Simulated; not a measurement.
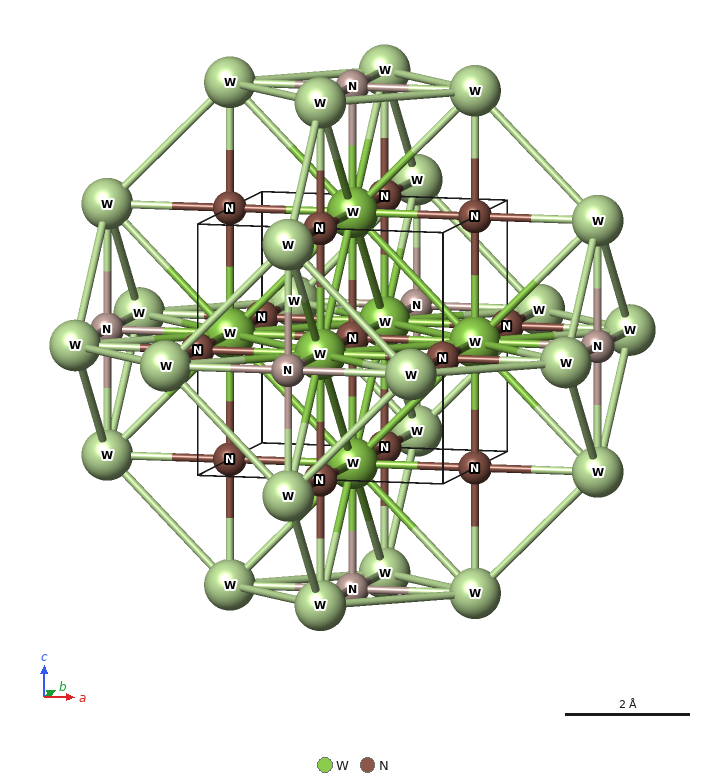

**Figure 1.** The starting structure (ball-and-stick view of the cell of the calculation, seen slightly off an axis; neighbours outside the cell are drawn fainter). An atom can appear more than once, as a periodic image. Near neighbours in the periodic cell (some may lie outside the picture): W has 6 N at 2.06 Å and 8 W at 2.91 Å; N has 6 W at 2.06 Å; N has 4 W at 2.06 Å.

# W3N4: geometry relaxation (part 1 of 2)

W3N4 (Pm-3m, 7 atoms in the cell), computed with DFT PBE, scalar-relativistic, plane waves, PAW, no spin polarisation.

The structure derives from an entry of the Crystallography Open Database.

### Log
```
Engine: dft, x86_64-unknown-linux-gnu
Pseudopotentials: kind: paw
Pseudopotential: W, paw, valence charge 14, recommended cutoff 420 eV (normal), W.paw
Pseudopotential: N, paw, valence charge 5, recommended cutoff 420 eV (normal), N.paw
Functional definition: PBE
  parameter kappa = 0.804
  parameter beta = 0.06672455060314922
  exchange = pbe_x(kappa = kappa, mu = beta*pi^2/3)
  correlation = pbe_c(beta = beta)
Crystal: 7 atoms, lattice volume = 70.036 Å³
Basis set: ecut = 420 eV, 1357 PW (Γ), exchange–correlation on 60×60×60 points (8 copies of the dense FFT grid, shifted against one another)
Bands: 38, of which v1, the nominal top of the filled ones, is band 31 counted from 1 (30 counted from 0)
Symmetry: 48 space group operations
Space group: Pm-3m (ITA 221), of the structure as read, at distance tolerance 4.1e-5 Å
k-points: 20 of 216
Non-local potential: W, projectors of the file, l = 0: 3, l = 1: 2, l = 2: 2, l = 3: 1
Non-local potential: N, projectors of the file, l = 0: 2, l = 1: 2, l = 2: 1
PAW form: soft (Blöchl's): semilocal exchange-correlation on the pseudo side does not see the compensation charge
PAW one-centre angular grid: W, 590 points (default); XC on 64 Gauss nodes
PAW one-centre angular grid: N, 110 points (default); XC on 64 Gauss nodes
Initial density: superposition of atomic densities (neutral atoms: chi_scale 0, normalization atom), corrected by the library's trained network
Initial wavefunctions: pseudopotential atomic-orbital guess
Functional: x = pbe(κ = 0.804, μ = 0.2195149727645171), c = pbe(β = 0.06672455060314922)
SCF iter   1: F=—  HF=-32690.336458 eV  |F-HF|=—  |Δ(HF+E_count)|=         —  Δρ=9.13e-3  dr2=4.28e-2  ethr=1.77e-3  ⟨swp⟩=7.1  Hψ=3247  notcnv=0
preconditioner: auto → LDOS  [metal: Δε(μ)=0.005 eV  Ē_g=9.671 eV  σ=0.100 eV  W_gap=0.03  n_scr=26 (ndim 8)  ℏωp=27.4 eV  f_vac=0.017  D(μ)=7.06/eV (n_scr^D=80)  β→1.0]
SCF iter   2: F=—  HF=-32690.330641 eV  |F-HF|=—  |Δ(HF+E_count)|=   5.82e-3  Δρ=5.05e-3  dr2=9.78e-3  ethr=6.90e-5  ⟨swp⟩=3.0  Hψ=1695  notcnv=0  defer=4
SCF iter   3: F=—  HF=-32690.328014 eV  |F-HF|=—  |Δ(HF+E_count)|=   2.63e-3  Δρ=1.54e-3  dr2=2.23e-3  ethr=1.58e-5  ⟨swp⟩=2.1  Hψ=1280  notcnv=0  defer=4
SCF iter   4: F=—  HF=-32690.327658 eV  |F-HF|=—  |Δ(HF+E_count)|=   3.57e-4  Δρ=6.19e-4  dr2=3.22e-4  ethr=3.60e-6  ⟨swp⟩=2.0  Hψ=1011  notcnv=0  defer=4
SCF iter   5: F=—  HF=-32690.327593 eV  |F-HF|=—  |Δ(HF+E_count)|=   6.42e-5  Δρ=1.42e-4  dr2=1.02e-5  ethr=5.20e-7  ⟨swp⟩=2.0  Hψ=1121  notcnv=0  defer=4
SCF iter   6: F=—  HF=-32690.328237 eV  |F-HF|=—  |Δ(HF+E_count)|=   6.43e-4  Δρ=3.02e-5  dr2=4.97e-7  ethr=1.64e-8  ⟨swp⟩=2.8  Hψ=1462  notcnv=0  defer=4
SCF iter   7: F=-32690.328237 eV  HF=-32690.328237 eV  |F-HF|=4.92e-9  |Δ(HF+E_count)|=   1.66e-7  Δρ=5.32e-6  dr2=1.80e-8  ethr=1.61e-10  ⟨swp⟩=9.7  Hψ=3411  notcnv=0
SCF 1 converged in 7 iterations: F = -32690.328237 eV  dr2 = 1.80e-8
  greatest PAW one-centre occupation: 1.000 electrons in one spin orbital (limit 2), on the W atom at site 2 (counted from 0), in its partial waves of l = 0
relax step   1: F+E_penalty+E_count = -32690.32823682 eV  Δ(F+E_penalty+E_count) = +0.000e0 eV  max|allowed force component| = 2.066e-29 eV/Å  Δτ_max = 0.0000 Å  P = +27.573 GPa  Ω = 70.036 Å³  (7 SCF iters, dr2 threshold 1.00e-7 eV, accepted)
Crystal: 7 atoms, lattice volume = 75.815 Å³
Basis set: ecut = 420 eV, 1503 PW (Γ), exchange–correlation on 60×60×60 points (8 copies of the dense FFT grid, shifted against one another)
Initial density: handed on by an earlier stage of this run
Initial wavefunctions: those handed on with the density
iter 1 solved again at ethr=4.60e-4 eV; its pass at ethr=3.10e-3 eV (dr2=2.85e-1 eV) is discarded
SCF iter   1: F=—  HF=-32690.762514 eV  |F-HF|=—  |Δ(HF+E_count)|=         —  Δρ=1.94e-2  dr2=2.95e-1  ethr=4.60e-4  ⟨swp⟩=1.1  Hψ=4127  notcnv=0
preconditioner: auto → LDOS  [metal: Δε(μ)=0.008 eV  Ē_g=9.026 eV  σ=0.100 eV  W_gap=0.04  n_scr=26 (ndim 8)  ℏωp=26.3 eV  f_vac=0.024  D(μ)=7.62/eV (n_scr^D=92)  β→1.0]
SCF iter   2: F=—  HF=-32690.706645 eV  |F-HF|=—  |Δ(HF+E_count)|=   5.59e-2  Δρ=1.03e-2  dr2=7.34e-2  ethr=4.60e-4  ⟨swp⟩=2.0  Hψ=1252  notcnv=0
SCF iter   3: F=—  HF=-32690.696968 eV  |F-HF|=—  |Δ(HF+E_count)|=   9.68e-3  Δρ=4.42e-3  dr2=2.15e-2  ethr=1.18e-4  ⟨swp⟩=2.0  Hψ=1192  notcnv=0
SCF iter   4: F=—  HF=-32690.693367 eV  |F-HF|=—  |Δ(HF+E_count)|=   3.60e-3  Δρ=2.34e-3  dr2=3.57e-3  ethr=3.47e-5  ⟨swp⟩=2.0  Hψ=969  notcnv=0
SCF iter   5: F=—  HF=-32690.692571 eV  |F-HF|=—  |Δ(HF+E_count)|=   7.96e-4  Δρ=4.12e-4  dr2=1.84e-4  ethr=5.76e-6  ⟨swp⟩=2.0  Hψ=1135  notcnv=0
SCF iter   6: F=—  HF=-32690.693068 eV  |F-HF|=—  |Δ(HF+E_count)|=   4.96e-4  Δρ=5.81e-5  dr2=2.09e-6  ethr=2.97e-7  ⟨swp⟩=2.0  Hψ=1076  notcnv=0
SCF iter   7: F=-32690.693069 eV  HF=-32690.693069 eV  |F-HF|=2.53e-8  |Δ(HF+E_count)|=   1.09e-6  Δρ=1.13e-5  dr2=7.01e-8  ethr=1.13e-9  ⟨swp⟩=8.5  Hψ=3457  notcnv=0
SCF 2 converged in 7 iterations: F = -32690.693069 eV  dr2 = 7.01e-8
relax step   2: F+E_penalty+E_count = -32690.69306868 eV  Δ(F+E_penalty+E_count) = -3.648e-1 eV  max|allowed force component| = 9.861e-30 eV/Å  Δτ_max = 0.0000 Å  P = -4.111 GPa  Ω = 75.815 Å³  energy of the carried Pulay correction = -1.927e-2 eV  (7 SCF iters, dr2 threshold 7.00e-7 eV, accepted)
Crystal: 7 atoms, lattice volume = 75.012 Å³
Basis set: ecut = 420 eV, 1419 PW (Γ), exchange–correlation on 60×60×60 points (8 copies of the dense FFT grid, shifted against one another)
iter 1 solved again at ethr=7.93e-6 eV; its pass at ethr=3.10e-3 eV (dr2=4.92e-3 eV) is discarded
SCF iter   1: F=—  HF=-32690.707664 eV  |F-HF|=—  |Δ(HF+E_count)|=         —  Δρ=2.40e-3  dr2=4.43e-3  ethr=7.93e-6  ⟨swp⟩=2.0  Hψ=3762  notcnv=0
preconditioner: auto → LDOS  [metal: Δε(μ)=0.026 eV  Ē_g=9.173 eV  σ=0.100 eV  W_gap=0.14  n_scr=26 (ndim 8)  ℏωp=26.4 eV  f_vac=0.018  D(μ)=8.25/eV (n_scr^D=92)  β→1.0]
SCF iter   2: F=—  HF=-32690.706782 eV  |F-HF|=—  |Δ(HF+E_count)|=   8.82e-4  Δρ=1.18e-3  dr2=9.25e-4  ethr=7.14e-6  ⟨swp⟩=2.0  Hψ=1099  notcnv=0
SCF iter   3: F=—  HF=-32690.706665 eV  |F-HF|=—  |Δ(HF+E_count)|=   1.17e-4  Δρ=5.17e-4  dr2=2.79e-4  ethr=1.49e-6  ⟨swp⟩=2.0  Hψ=1083  notcnv=0
SCF iter   4: F=—  HF=-32690.707170 eV  |F-HF|=—  |Δ(HF+E_count)|=   5.05e-4  Δρ=2.83e-4  dr2=5.39e-5  ethr=4.51e-7  ⟨swp⟩=2.2  Hψ=996  notcnv=0
SCF iter   5: F=—  HF=-32690.707158 eV  |F-HF|=—  |Δ(HF+E_count)|=   1.18e-5  Δρ=5.47e-5  dr2=3.09e-6  ethr=8.69e-8  ⟨swp⟩=2.0  Hψ=1121  notcnv=0
SCF iter   6: F=-32690.707157 eV  HF=-32690.707157 eV  |F-HF|=9.51e-9  |Δ(HF+E_count)|=   4.99e-7  Δρ=7.82e-6  dr2=4.21e-8  ethr=1.13e-9  ⟨swp⟩=7.0  Hψ=3242  notcnv=0
SCF 3 converged in 6 iterations: F = -32690.707157 eV  dr2 = 4.21e-8
  greatest PAW one-centre occupation: 1.000 electrons in one spin orbital (limit 2), on the W atom at site 0 (counted from 0), in its partial waves of l = 0
relax step   3: F+E_penalty+E_count = -32690.70715736 eV  Δ(F+E_penalty+E_count) = -1.409e-2 eV  max|allowed force component| = 1.822e-29 eV/Å  Δτ_max = 0.0000 Å  P = -0.446 GPa  Ω = 75.012 Å³  energy of the carried Pulay correction = -1.669e-2 eV  (6 SCF iters, dr2 threshold 7.00e-7 eV, accepted)
Initial wavefunctions: pseudopotential atomic-orbital guess (no wavefunctions were taken with the density)
iter 1 solved again at ethr=7.27e-8 eV; its pass at ethr=3.10e-3 eV (dr2=4.51e-5 eV) is discarded
SCF iter   1: F=—  HF=-32690.729513 eV  |F-HF|=—  |Δ(HF+E_count)|=         —  Δρ=5.35e-4  dr2=3.37e-5  ethr=7.27e-8  ⟨swp⟩=4.1  Hψ=5558  notcnv=0
preconditioner: auto → LDOS  [metal: Δε(μ)=0.028 eV  Ē_g=9.164 eV  σ=0.100 eV  W_gap=0.15  n_scr=26 (ndim 8)  ℏωp=26.4 eV  f_vac=0.021  D(μ)=8.20/eV (n_scr^D=92)  β→1.0]
SCF iter   2: F=—  HF=-32690.730313 eV  |F-HF|=—  |Δ(HF+E_count)|=   8.00e-4  Δρ=1.40e-4  dr2=1.04e-5  ethr=5.43e-8  ⟨swp⟩=2.0  Hψ=1143  notcnv=0
SCF iter   3: F=—  HF=-32690.730304 eV  |F-HF|=—  |Δ(HF+E_count)|=   8.98e-6  Δρ=2.23e-5  dr2=1.74e-7  ethr=1.67e-8  ⟨swp⟩=2.0  Hψ=1098  notcnv=0
SCF iter   4: F=—  HF=-32690.730308 eV  |F-HF|=—  |Δ(HF+E_count)|=   3.89e-6  Δρ=3.95e-6  dr2=6.57e-9  ethr=1.13e-11  ⟨swp⟩=6.2  Hψ=3919  notcnv=0
SCF iter   5: F=-32690.730308 eV  HF=-32690.730308 eV  |F-HF|=2.91e-11  |Δ(HF+E_count)|=  8.69e-10  Δρ=6.47e-7  dr2=1.89e-10  ethr=1.06e-11  ⟨swp⟩=2.9  Hψ=2754  notcnv=0
SCF 4 converged in 5 iterations: F = -32690.730308 eV  dr2 = 1.89e-10
relax step   4: F+E_penalty+E_count = -32690.73030793 eV  Δ(F+E_penalty+E_count) = -2.315e-2 eV  max|allowed force component| = 5.340e-29 eV/Å  Δτ_max = 0.0000 Å  P = -0.002 GPa  Ω = 75.012 Å³  stress off target by 2.36e-3 GPa  SCF on the basis re-selected at this cell (its energy is not comparable with the rows above)  (5 SCF iters)
```

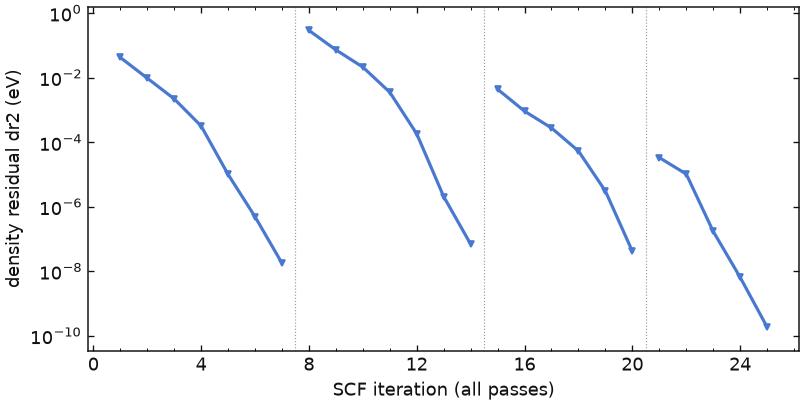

**Figure 2.** Convergence of the self-consistent field: density residual dr2 against the SCF iteration. The dotted lines part the SCF passes of the relaxation: geometry steps, rejected trials and re-solves on a re-selected basis. The passes take 7, 7, 6 and 5 iterations.

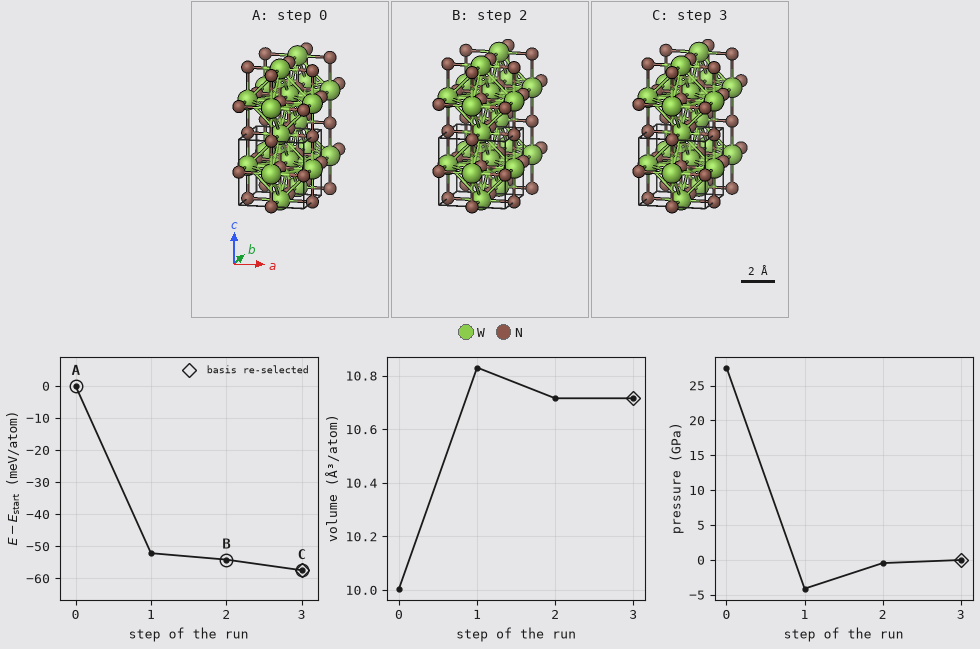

**Figure 3.** Frames of the relaxation (ball-and-stick view of the cell of the calculation, repeated 1 × 2 × 2, seen slightly off an axis) above the curves, on which the letters mark them (the first geometry is step 0 here and step 1 in the log).

A run of the PBE cell relaxation behind this (7 atoms in its input) needed 9.2 s of wall time on 2 threads of Intel Xeon Platinum 8259CL (Skylake/Cascade Lake), with a peak memory of 0.45 GiB. The command was `dft run input.yaml --threads 2 --pin off --max-ram 5120MiB --backend cpu --events-out ev --progress --plain --runs-dir out`. The host was shared, so the time is rough. The program was a development build.
